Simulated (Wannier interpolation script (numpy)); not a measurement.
# Spin Hall conductivity of Pt

Pt in the hexagonal space group P6₃/mmc, with a = 2.761 Å and c = 4.792 Å. Bands with spin–orbit coupling from PBE in the unnamed code were turned into Wannier functions on 6 × 6 × 3 k-points and interpolated to 78 × 78 × 39 for the sum, with Fermi occupations at 300 K. Here σ^z_xy means spin along z carried along x by a field along y, in units of (ħ/e) S/cm; papers that use ħ/2e print twice the number. Here x lies along a and z along c.

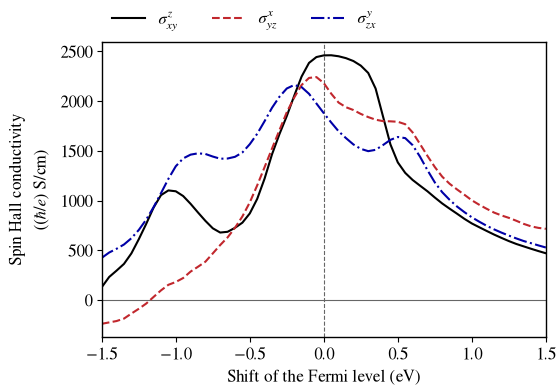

At the Fermi level the component σ^z_xy is 2460 (ħ/e) S/cm. Within 0.1 eV to either side it stays between 2380 and 2460 (ħ/e) S/cm. σ^z_xy keeps its sign over the range shown. Quantum ESPRESSO, with its own potentials, gives 2450 (ħ/e) S/cm for the same cell (σ^z_xy). The other components shown are σ^x_yz = 2180 and σ^y_zx = 1880 (ħ/e) S/cm at the Fermi level, so the response depends on how spin and current lie to the crystal axes. Across the transition series the intrinsic value tends to be negative up to about half filling of the d shell and positive beyond. Pt, with 10 valence electrons, follows that rule. Shifting the Fermi level leaves the bands as they are, which real doping does only roughly. Impurity scattering (skew scattering, side jump) isn't included. This is not the usual form of Pt, which has the space group Fm3̄m.

Unless a measurement is named, the values are calculated.

Cost of the run (Wannier interpolation script, sums over meshes up to 78×78×39, PBE, spin-orbit, Pt, 2 atoms, k-mesh 6×6×3, cutoff 420 eV): 71 s of wall time on 2 threads of Arm Neoverse V2, shared host. The earlier runs whose files it reads are not counted.
